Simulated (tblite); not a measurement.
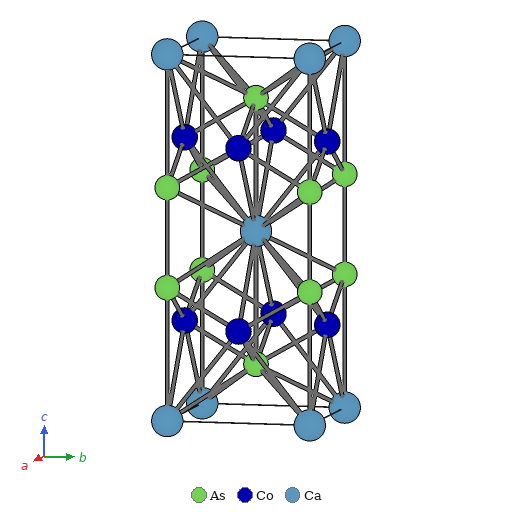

System: CaCo₂As₂, space group I4/mmm (No. 139). The picture shows the conventional cell.

Input file:
```
import json
import numpy as np
from ase import Atoms
from ase.units import Bohr, Hartree, GPa, kB
from tblite.interface import Calculator

atoms = Atoms(['As', 'As', 'Co', 'Co', 'Ca'],
    cell=[[-2.0043614094, 2.0043614094, 5.0470084001],
     [2.0043614094, -2.0043614094, 5.0470084001],
     [2.0043614094, 2.0043614094, -5.0470084001]],
    scaled_positions=[[0.6365161600, 0.6365161600, 0.0000000000],
     [0.3634838400, 0.3634838400, 0.0000000000],
     [0.2500000000, 0.7500000000, 0.5000000000],
     [0.7500000000, 0.2500000000, 0.5000000000],
     [0.0000000000, 0.0000000000, 0.0000000000]],
    pbc=True)
n = len(atoms)
atoms = atoms.repeat((2, 2, 3))
calc = Calculator("GFN1-xTB", atoms.numbers, atoms.positions / Bohr, charge=0, uhf=48,
                  lattice=atoms.cell[:] / Bohr, periodic=atoms.pbc)
calc.set("accuracy", 1.0)
calc.set("temperature", 580.2 * kB / Hartree)
calc.set("max-iter", 150)
calc.set("mixer-damping", 0.1)
calc.add("spin-polarization", 1.0)
res = calc.singlepoint()
energy = res.get("energy") * Hartree
forces = -res.get("gradient") * Hartree / Bohr
stress = res.get("virial") * Hartree / atoms.get_volume() / GPa
levels, occ = np.atleast_2d(res.get("orbital-energies")) * Hartree, np.atleast_2d(res.get("orbital-occupations"))
print(f"energy per atom {energy / len(atoms):.6f} eV, pressure {-np.trace(stress) / 3:.3f} GPa")
for s, f, c in zip(atoms.symbols[:n], forces, res.get("charges")):
    print(f"{s:2s} force {f[0]:10.5f} {f[1]:10.5f} {f[2]:10.5f} eV/A  charge {c:8.4f}")
json.dump(dict(energy=energy, forces=forces.tolist(), stress=stress.tolist(), charges=res.get("charges").tolist(),
               levels=levels.tolist(), occupations=occ.tolist()), open("results.json", "w"))
```

Command:
```bash
python run.py
```

Method: tight-binding or semiempirical theory, collinear spins; energies at scaled volumes of the given cell, shape and fractions fixed, counted from the fit's minimum, third-order Birch-Murnaghan fit (tblite 0.8.0). Level: GFN1-xTB, collinear spin.

| setting | value |
| --- | --- |
| k mesh | 1×1×1 |
| occupations | Fermi–Dirac |
| smearing width | 0.05 eV |
| potentials | the method's own minimal valence basis |
| fixed cell moment | 4 μB |
| program settings | supercell 2,2,3 |

Predict the energy against volume. The volume takes the values 15.25, 15.57, 15.90, 16.22, 16.55, 16.87, 17.19 Å³/atom.

A third-order Birch–Murnaghan fit gives V0 = 15.56 Å³/atom, B0 = 106 GPa and B′ = 5.2. The energy is 2.15 meV/atom at volume 15.25 Å³/atom and 46.44 meV/atom at 17.19 Å³/atom; the lowest computed point is at volume 15.57 Å³/atom (−0.03 meV/atom), and no other minimum shows.

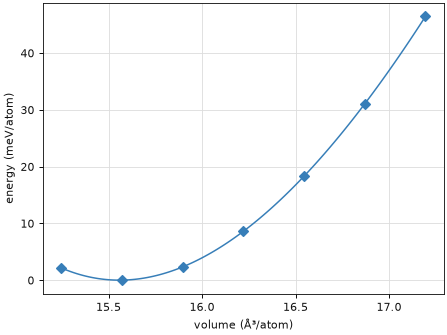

Caveats: gamma point supercell; shape and atomic fractions are frozen while scaling, which makes layered, chain and framework solids too stiff.

Time and hardware: 8 timed runs behind this took 53 s to 6.9 min of wall time each (median 61 s), on one thread of AMD EPYC (Zen 3). The hosts were shared, so the times are rough.
